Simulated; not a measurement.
# ZrS₂: thermal expansion from first principles

ZrS₂ in the trigonal space group P3̄m1, with a = 3.628 Å and c = 5.885 Å. Computed with PBEsol phonons from the program in the quasi-harmonic approximation.

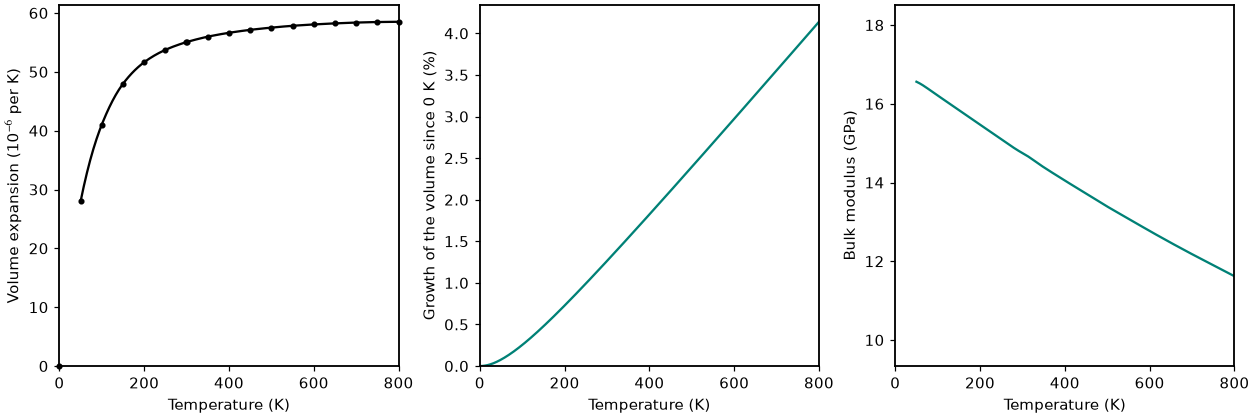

At 300 K the volume grows by 55.1 × 10⁻⁶ per kelvin. From 0 to 800 K the volume grows by 4.14 % in all. The bulk modulus falls from 16.8 GPa near 0 K to 11.6 GPa at 800 K. These are quasi-harmonic values: phonons at several cell sizes and shapes, no other anharmonic effects.

Its layers are held together partly by dispersion forces, which PBEsol leaves out, so spacings and soft modes between them are uncertain.

The run (DFPT phonons and thermal expansion, PBEsol, ZrS2, 3 atoms, k-mesh 9×9×6, cutoff 487.2 eV, q-mesh 3×3×2) took 2.1 min on 1 × NVIDIA GB200 (shared by up to 2 runs) with 18 threads of Arm Neoverse V2, shared host.
